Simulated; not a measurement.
## C: geometry relaxation (part 1 of 3)

C (slab, 21 atoms in the cell), computed with DFT PBE, scalar-relativistic, plane waves, PAW, PAW set soft_1, no spin polarisation.

The structure derives from a Materials Project entry. The input holds or restrains some coordinates. Forces given for the steps count only the free coordinates. Figures and captions count atoms from 1; the log counts them from 0 in places.

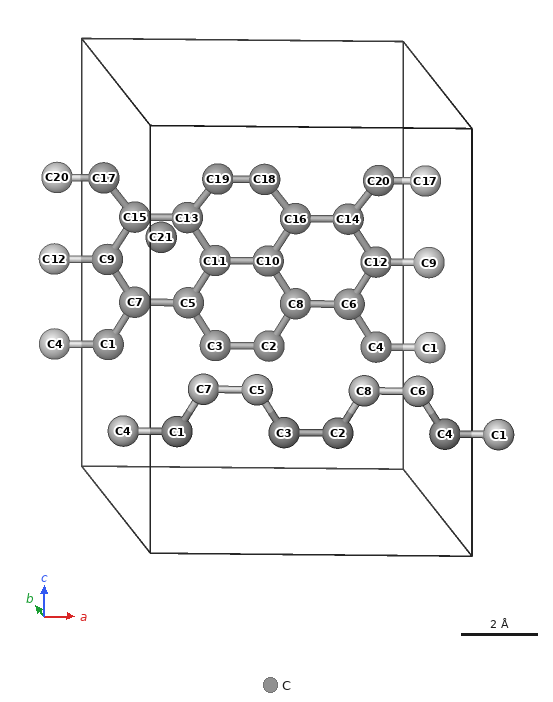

Fig. 1: The structure as given in the input (ball-and-stick view of the cell of the calculation, with the vacuum cut short, seen slightly off an axis; neighbours outside the cell are drawn fainter; atoms are numbered from 1 in the order of the input). An atom can appear more than once, as a periodic image.

The input:
```yaml
crystal:
  lattice:
    - [8.5436715397, 0.0, 0.0]
    - [-2.1359178849, 8.6110540261, 0.0]
    - [0.0, 0.0, 20.2788007832]
  atoms:
    - { symbol: C, position: [0.0782061927, 0.9794914374, 0.1972503228] }
    - { symbol: C, position: [0.5782061927, 0.9794914374, 0.1972503228] }
    - { symbol: C, position: [0.411539526, 0.9794914374, 0.1972503228] }
    - { symbol: C, position: [0.911539526, 0.9794914374, 0.1972503228] }
    - { symbol: C, position: [0.3230790521, 0.9589828749, 0.2574344515] }
    - { symbol: C, position: [0.8230790521, 0.9589828749, 0.2574344515] }
    - { symbol: C, position: [0.1564123854, 0.9589828749, 0.2574344515] }
    - { symbol: C, position: [0.6564123854, 0.9589828749, 0.2574344515] }
    - { symbol: C, position: [0.066902114, 0.938382821, 0.3175270363] }
    - { symbol: C, position: [0.566902114, 0.938382821, 0.3175270363] }
    - { symbol: C, position: [0.4022889475, 0.9383826198, 0.3175270428] }
    - { symbol: C, position: [0.9022889475, 0.9383826198, 0.3175270428] }
    - { symbol: C, position: [0.3111130272, 0.9176686575, 0.3778997954] }
    - { symbol: C, position: [0.8111130272, 0.9176686575, 0.3778997954] }
    - { symbol: C, position: [0.147720969, 0.9176686633, 0.3778997232] }
    - { symbol: C, position: [0.647720969, 0.9176686633, 0.3778997232] }
    - { symbol: C, position: [0.0473696781, 0.898795472, 0.4329048592] }
    - { symbol: C, position: [0.5473696781, 0.898795472, 0.4329048592] }
    - { symbol: C, position: [0.402026149, 0.898794767, 0.432905322] }
    - { symbol: C, position: [0.902026149, 0.898794767, 0.432905322] }
    - { symbol: C, position: [0.1723696781, 1.648795472, 0.3822804055] }
basis:
  ecutwfc: 420
kpoints:
  mp_grid: { grid: [4, 3, 1] }
hamiltonian:
  xc: pbe
  pseudopotentials: { kind: paw, paw: { folder: soft_1 } }
scf:
  occupations: { method: gaussian, width: 0.1 }
output:
  forces: true
  eigenvalues: true
relax:
  adjacent_minimum: "off"
  f_tol: 0.025
  max_steps: 16
  constraints:
    - { sites: [0, 1, 2, 3, 4, 5, 6, 7, 8, 9, 10, 11, 12, 13, 14, 15, 16, 17, 18, 19] }
    - { sites: [20], fix: xy }
efield:
  axis: 3
  dipole_correction: true
  ramp_width: 0.04
```

Machine: 4 threads of Intel Xeon (Granite Rapids), 32 GiB of memory available, shared host.

Run as:
```bash
dft run input.yaml --threads 4 --pin off --max-ram 12288MiB --backend cpu --events-out ev --progress --plain --runs-dir out
```

Output:
```
Engine: dft, x86_64-unknown-linux-gnu
Pseudopotentials: kind: paw
Pseudopotential: C, paw, valence charge 4, recommended cutoff 420 eV (normal), [file]
Functional definition: PBE
  parameter kappa = 0.804
  parameter beta = 0.06672455060314922
  exchange = pbe_x(kappa = kappa, mu = beta*pi^2/3)
  correlation = pbe_c(beta = beta)
Crystal: 21 atoms, lattice volume = 1491.912 Å³
Basis set: ecut = 420 eV, 29123 PW (Γ), exchange–correlation on 120×120×288 points (8 copies of the dense FFT grid, shifted against one another)
Bands: 63, of which v1, the nominal top of the filled ones, is band 42 counted from 1 (41 counted from 0)
Symmetry: 1 space group operations
Space group: P1 (ITA 1), of the structure as read, at distance tolerance 1.1e-4 Å
k-points: 7 of 12 (time reversal used)
Non-local potential: C, projectors of the file, l = 0: 2, l = 1: 2, l = 2: 1
PAW form: soft (Blöchl's): semilocal exchange-correlation on the pseudo side does not see the compensation charge
PAW one-centre angular grid: C, 110 points (default); XC on 64 Gauss nodes
Initial density: superposition of atomic densities (neutral atoms: chi_scale 0, normalization atom)
Initial wavefunctions: pseudopotential atomic-orbital guess
Functional: x = pbe(κ = 0.804, μ = 0.2195149727645171), c = pbe(β = 0.06672455060314922)
SCF iter   1: F=—  HF=-5258.758439 eV  |F-HF|=—  |Δ(HF+E_count)|=         —  Δρ=4.99e-2  dr2=5.93e1  ethr=3.10e-3  p=0.000 e·Å  D=1.22e-7 V/Å  ΔV_dip=-0.00 eV  dr2_dipole=1.35e0  V_vac-E_F(+/−)=7.76/7.76 eV  ⟨swp⟩=14.6  Hψ=3075  notcnv=0  defer=34
efield: sawtooth ramp at fractional position 0.7951 (placed from the atoms, in the widest stretch of the axis that holds none; the zero of the levels goes with the place), width 0.0400; the density the first Hamiltonian is built on has a dipole p = 0.000 e·Å; the dipole correction subtracts the counter field D = 1.22e-7 V/Å, which shifts the + side's vacuum level by -0.00 eV against the − side's; the planar-averaged density in the ramp window peaks in size at 2.7e-7 e/Å³
preconditioner: auto → LDOS  [insulator: Δε(μ)=0.122 eV  Ē_g=12.075 eV  σ=0.100 eV  W_gap=0.60  n_scr=118 (ndim 8)  ℏωp=8.2 eV  f_vac=0.761  D(μ)=5.31/eV (n_scr^D=12)  ε∞_Penn≈1.5  β→1.0]
SCF iter   2: F=—  HF=-5286.328937 eV  |F-HF|=—  |Δ(HF+E_count)|=    2.76e1  Δρ=7.46e-2  dr2=2.39e2  ethr=3.10e-3  p=1.252 e·Å  D=1.52e-1 V/Å  ΔV_dip=-3.08 eV  dr2_dipole=1.36e1  V_vac-E_F(+/−)=3.53/6.61 eV  ⟨swp⟩=5.4  Hψ=1283  notcnv=0  defer=92  recentre
SCF iter   3: F=—  HF=-5251.274751 eV  |F-HF|=—  |Δ(HF+E_count)|=    3.51e1  Δρ=3.21e-2  dr2=4.29e1  ethr=3.10e-3  p=0.282 e·Å  D=3.42e-2 V/Å  ΔV_dip=-0.69 eV  dr2_dipole=1.81e0  V_vac-E_F(+/−)=6.01/6.70 eV  ⟨swp⟩=5.9  Hψ=1193  notcnv=0  defer=93
SCF iter   4: F=—  HF=-5242.631300 eV  |F-HF|=—  |Δ(HF+E_count)|=    8.64e0  Δρ=1.10e-2  dr2=2.39e0  ethr=3.10e-3  p=0.514 e·Å  D=6.24e-2 V/Å  ΔV_dip=-1.26 eV  dr2_dipole=6.20e-3  V_vac-E_F(+/−)=5.10/6.36 eV  ⟨swp⟩=4.0  Hψ=943  notcnv=0  defer=98
SCF iter   5: F=—  HF=-5243.067280 eV  |F-HF|=—  |Δ(HF+E_count)|=   4.36e-1  Δρ=1.63e-2  dr2=1.36e1  ethr=2.85e-3  p=0.444 e·Å  D=5.38e-2 V/Å  ΔV_dip=-1.09 eV  dr2_dipole=5.80e-1  V_vac-E_F(+/−)=5.79/6.88 eV  ⟨swp⟩=2.9  Hψ=770  notcnv=0  defer=90  recentre
SCF iter   6: F=—  HF=-5246.593709 eV  |F-HF|=—  |Δ(HF+E_count)|=    3.53e0  Δρ=2.42e-2  dr2=2.62e1  ethr=2.85e-3  p=0.325 e·Å  D=3.94e-2 V/Å  ΔV_dip=-0.80 eV  dr2_dipole=3.88e-1  V_vac-E_F(+/−)=4.90/5.70 eV  ⟨swp⟩=3.9  Hψ=765  notcnv=0  defer=82
SCF iter   7: F=—  HF=-5242.975713 eV  |F-HF|=—  |Δ(HF+E_count)|=    3.62e0  Δρ=1.53e-2  dr2=1.02e1  ethr=2.85e-3  p=0.343 e·Å  D=4.16e-2 V/Å  ΔV_dip=-0.84 eV  dr2_dipole=2.79e-1  V_vac-E_F(+/−)=4.98/5.82 eV  ⟨swp⟩=2.3  Hψ=717  notcnv=0  defer=82
SCF iter   8: F=—  HF=-5242.809096 eV  |F-HF|=—  |Δ(HF+E_count)|=   1.67e-1  Δρ=1.36e-2  dr2=9.13e0  ethr=2.85e-3  p=0.372 e·Å  D=4.51e-2 V/Å  ΔV_dip=-0.92 eV  dr2_dipole=4.35e-1  V_vac-E_F(+/−)=5.73/6.65 eV  ⟨swp⟩=2.0  Hψ=678  notcnv=0  defer=82
SCF iter   9: F=—  HF=-5242.451568 eV  |F-HF|=—  |Δ(HF+E_count)|=   3.58e-1  Δρ=6.10e-3  dr2=2.07e0  ethr=2.85e-3  p=0.330 e·Å  D=4.00e-2 V/Å  ΔV_dip=-0.81 eV  dr2_dipole=1.54e-1  V_vac-E_F(+/−)=5.52/6.33 eV  ⟨swp⟩=1.0  Hψ=511  notcnv=0  defer=82
SCF iter  10: F=—  HF=-5242.428424 eV  |F-HF|=—  |Δ(HF+E_count)|=   2.31e-2  Δρ=5.95e-3  dr2=7.94e-1  ethr=2.47e-3  p=0.258 e·Å  D=3.13e-2 V/Å  ΔV_dip=-0.64 eV  dr2_dipole=1.61e-2  V_vac-E_F(+/−)=5.55/6.19 eV  ⟨swp⟩=1.0  Hψ=347  notcnv=0  defer=84
SCF iter  11: F=—  HF=-5242.420423 eV  |F-HF|=—  |Δ(HF+E_count)|=   8.00e-3  Δρ=4.65e-3  dr2=1.02e0  ethr=9.46e-4  p=0.282 e·Å  D=3.42e-2 V/Å  ΔV_dip=-0.69 eV  dr2_dipole=5.31e-2  V_vac-E_F(+/−)=5.55/6.24 eV  ⟨swp⟩=1.0  Hψ=369  notcnv=0  defer=84
SCF iter  12: F=—  HF=-5242.391841 eV  |F-HF|=—  |Δ(HF+E_count)|=   2.86e-2  Δρ=1.39e-3  dr2=1.05e-1  ethr=9.46e-4  p=0.275 e·Å  D=3.34e-2 V/Å  ΔV_dip=-0.68 eV  dr2_dipole=6.60e-3  V_vac-E_F(+/−)=5.49/6.17 eV  ⟨swp⟩=1.0  Hψ=489  notcnv=0  defer=84
SCF iter  13: F=—  HF=-5242.389525 eV  |F-HF|=—  |Δ(HF+E_count)|=   2.32e-3  Δρ=7.19e-4  dr2=2.59e-2  ethr=1.24e-4  p=0.274 e·Å  D=3.32e-2 V/Å  ΔV_dip=-0.67 eV  dr2_dipole=2.02e-3  V_vac-E_F(+/−)=5.48/6.15 eV  ⟨swp⟩=1.0  Hψ=353  notcnv=0  defer=84
SCF iter  14: F=—  HF=-5242.388789 eV  |F-HF|=—  |Δ(HF+E_count)|=   7.35e-4  Δρ=9.66e-5  dr2=2.10e-4  ethr=3.08e-5  p=0.270 e·Å  D=3.28e-2 V/Å  ΔV_dip=-0.66 eV  dr2_dipole=3.60e-5  V_vac-E_F(+/−)=5.47/6.13 eV  ⟨swp⟩=1.0  Hψ=353  notcnv=0  defer=84
SCF iter  15: F=—  HF=-5242.388706 eV  |F-HF|=—  |Δ(HF+E_count)|=   8.37e-5  Δρ=7.70e-5  dr2=1.90e-4  ethr=2.50e-7  p=0.268 e·Å  D=3.24e-2 V/Å  ΔV_dip=-0.66 eV  dr2_dipole=1.55e-5  V_vac-E_F(+/−)=5.47/6.13 eV  ⟨swp⟩=2.0  Hψ=592  notcnv=0  defer=84
SCF iter  16: F=-5242.388706 eV  HF=-5242.388707 eV  |F-HF|=5.37e-7  |Δ(HF+E_count)|=   1.46e-6  Δρ=1.58e-5  dr2=5.04e-6  ethr=1.86e-8  p=0.267 e·Å  D=3.24e-2 V/Å  ΔV_dip=-0.66 eV  dr2_dipole=6.24e-7  V_vac-E_F(+/−)=5.47/6.13 eV  ⟨swp⟩=27.4  Hψ=3610  notcnv=0
SCF 1 converged in 16 iterations: F = -5242.388706 eV  dr2 = 5.04e-6
  greatest PAW one-centre occupation: 0.775 electrons in one spin orbital (limit 2), on the C atom at site 20 (counted from 0), in its partial waves of l = 0
relax step   1: F+E_penalty+E_count = -5242.38870643 eV  Δ(F+E_penalty+E_count) = +0.000e0 eV  max|allowed force component| = 3.405e-1 eV/Å  Δτ_max = 0.0000 Å  (16 SCF iters, dr2 threshold 1.56e-5 eV, accepted)
Initial density: handed on by an earlier stage of this run
Initial wavefunctions: those handed on with the density
iter 1 solved again at ethr=1.39e-4 eV; its pass at ethr=3.10e-3 eV (dr2=1.17e-1 eV) is discarded
SCF iter   1: F=—  HF=-5242.455707 eV  |F-HF|=—  |Δ(HF+E_count)|=         —  Δρ=3.50e-3  dr2=1.14e-1  ethr=1.39e-4  p=0.267 e·Å  D=3.24e-2 V/Å  ΔV_dip=-0.66 eV  dr2_dipole=1.16e-3  V_vac-E_F(+/−)=5.46/6.11 eV  ⟨swp⟩=1.0  Hψ=1290  notcnv=0  defer=80
efield: sawtooth ramp at fractional position 0.7951 (handed on by an earlier solve), width 0.0400; the density the first Hamiltonian is built on has a dipole p = 0.267 e·Å; the dipole correction subtracts the counter field D = 3.24e-2 V/Å, which shifts the + side's vacuum level by -0.66 eV against the − side's; the planar-averaged density in the ramp window peaks in size at 4.3e-7 e/Å³
preconditioner: auto → LDOS  [metal: Δε(μ)=0.020 eV  Ē_g=11.661 eV  σ=0.100 eV  W_gap=0.11  n_scr=118 (ndim 8)  ℏωp=8.8 eV  f_vac=0.781  D(μ)=11.96/eV (n_scr^D=46)  β→1.0]
SCF iter   2: F=—  HF=-5242.457403 eV  |F-HF|=—  |Δ(HF+E_count)|=   1.70e-3  Δρ=3.12e-3  dr2=9.90e-2  ethr=1.36e-4  p=0.264 e·Å  D=3.20e-2 V/Å  ΔV_dip=-0.65 eV  dr2_dipole=2.87e-3  V_vac-E_F(+/−)=5.51/6.16 eV  ⟨swp⟩=2.0  Hψ=568  notcnv=0  defer=80
SCF iter   3: F=—  HF=-5242.449874 eV  |F-HF|=—  |Δ(HF+E_count)|=   7.53e-3  Δρ=1.02e-3  dr2=1.28e-2  ethr=1.18e-4  p=0.262 e·Å  D=3.17e-2 V/Å  ΔV_dip=-0.64 eV  dr2_dipole=9.38e-4  V_vac-E_F(+/−)=5.50/6.14 eV  ⟨swp⟩=1.7  Hψ=409  notcnv=0  defer=80
SCF iter   4: F=—  HF=-5242.449387 eV  |F-HF|=—  |Δ(HF+E_count)|=   4.87e-4  Δρ=2.20e-4  dr2=9.31e-4  ethr=1.52e-5  p=0.259 e·Å  D=3.14e-2 V/Å  ΔV_dip=-0.64 eV  dr2_dipole=1.35e-4  V_vac-E_F(+/−)=5.50/6.14 eV  ⟨swp⟩=1.0  Hψ=354  notcnv=0  defer=80
SCF iter   5: F=—  HF=-5242.449519 eV  |F-HF|=—  |Δ(HF+E_count)|=   1.32e-4  Δρ=9.54e-5  dr2=9.59e-5  ethr=1.11e-6  p=0.256 e·Å  D=3.10e-2 V/Å  ΔV_dip=-0.63 eV  dr2_dipole=2.43e-6  V_vac-E_F(+/−)=5.50/6.13 eV  ⟨swp⟩=2.0  Hψ=584  notcnv=0  defer=80
SCF iter   6: F=—  HF=-5242.449528 eV  |F-HF|=—  |Δ(HF+E_count)|=   9.46e-6  Δρ=3.98e-5  dr2=2.02e-5  ethr=1.14e-7  p=0.255 e·Å  D=3.10e-2 V/Å  ΔV_dip=-0.63 eV  dr2_dipole=6.77e-7  V_vac-E_F(+/−)=5.50/6.13 eV  ⟨swp⟩=2.0  Hψ=557  notcnv=0  defer=80
SCF iter   7: F=-5242.449534 eV  HF=-5242.449534 eV  |F-HF|=3.00e-8  |Δ(HF+E_count)|=   5.76e-6  Δρ=1.93e-5  dr2=3.82e-6  ethr=8.63e-9  p=0.255 e·Å  D=3.09e-2 V/Å  ΔV_dip=-0.63 eV  dr2_dipole=1.41e-7  V_vac-E_F(+/−)=5.50/6.13 eV  ⟨swp⟩=17.0  Hψ=2505  notcnv=0
SCF 2 converged in 7 iterations: F = -5242.449534 eV  dr2 = 3.82e-6
relax step   2: F+E_penalty+E_count = -5242.44953399 eV  Δ(F+E_penalty+E_count) = -6.083e-2 eV  max|allowed force component| = 2.772e-1 eV/Å  Δτ_max = 0.1950 Å  (7 SCF iters, dr2 threshold 7.25e-6 eV, accepted)
```

The PBE relaxation behind this (21 atoms in its input) needed 82 s on 4 threads of Intel Xeon 6975P-C (Granite Rapids). The machine was shared, and the program was a development build.
